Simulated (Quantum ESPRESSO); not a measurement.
# Atoms in Li₂FeS₂

Li₂FeS₂, trigonal, space group P3̄m1 (No. 164); a = 3.796 Å and c = 6.070 Å. This is the relaxed structure, by PBEsol+U in Quantum ESPRESSO.

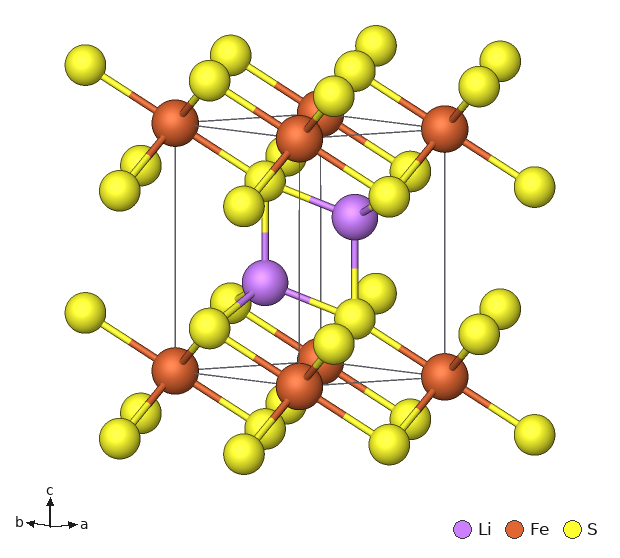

The frame is the conventional cell. Atoms beyond the cell are drawn where they complete the neighbours of those inside.

## Questions

1. By how many S atoms is Li surrounded, and in which shape?
2. How many S atoms surround each Fe, and how are they arranged?

## Answers

1. Four S, at the corners of a distorted tetrahedron, three at 2.34 Å and one at 2.49 Å.
2. Six S, at the corners of an octahedron, 2.59 Å away.

The structure is taken as given: this run doesn't tell whether it is the form that the compound takes at room conditions.

Measured cost: 3.7 min on 8 MPI ranks of Arm Neoverse V1, shared host (Quantum ESPRESSO's pw.x, cell relaxation, PBEsol+U, spin-polarised, Li2FeS2, 5 atoms, k-mesh 9×9×4, cutoff 612.3 eV).

[This study's Quantum ESPRESSO runs used version 7.5.]
